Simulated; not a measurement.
# The gap of Ge₃N₄ as spectra show it

Ge₃N₄ (space group P6₃/m, No. 176), a = 8.051 Å and c = 3.084 Å. Calculated with the PBE functional (a plane-wave cutoff of 420 eV and 3 × 3 × 8 k-points); the density of states was taken on 6 × 6 × 12 k-points. Each shell's density of states is weighted with its atomic cross section and broadened (Gaussian of 0.6 eV, Lorentzian of 0.2 eV growing by 0.05 eV per eV of depth). The inverse spectrum is the broadened density of empty states without matrix elements.

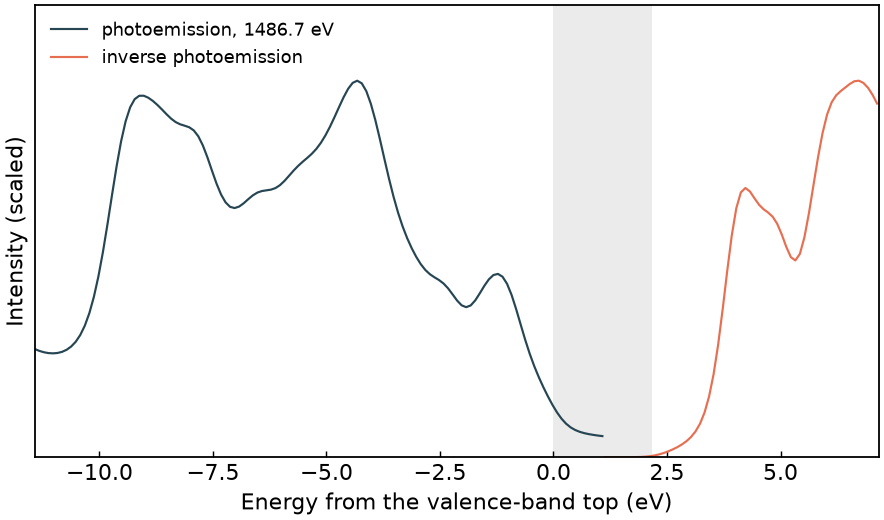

The levels leave a gap of 2.2 eV (shaded). Read at a tenth of each curve's maximum in the plot, the two spectra stand 3.1 eV apart: the photoemission edge reaches 0.2 eV into the gap, where the tails of deeper lines add a background and the inverse spectrum sets in 1.1 eV above the lowest empty state, since few states lie there. By the density of states the highest filled states are almost purely N 2p (95 %); the lowest empty ones are a mix of Ge 4s (40 %), N 2s (32 %) and N 2p (14 %). Weighted with their cross sections, the filled states in the plot are a mix of Ge 4p (35 %), Ge 4s (34 %) and N 2s (13 %).

PBE as a rule gives too small a gap. Whether Ge₃N₄ takes this structure at room conditions isn't tested here.

Run time: 14 s on 4 threads of AMD EPYC 9R45 (Zen 5), shared host (SCF, bands and DOS, PBE, Ge3N4, 14 atoms, k-mesh 3×3×8, cutoff 420 eV, dense mesh 6×6×12).
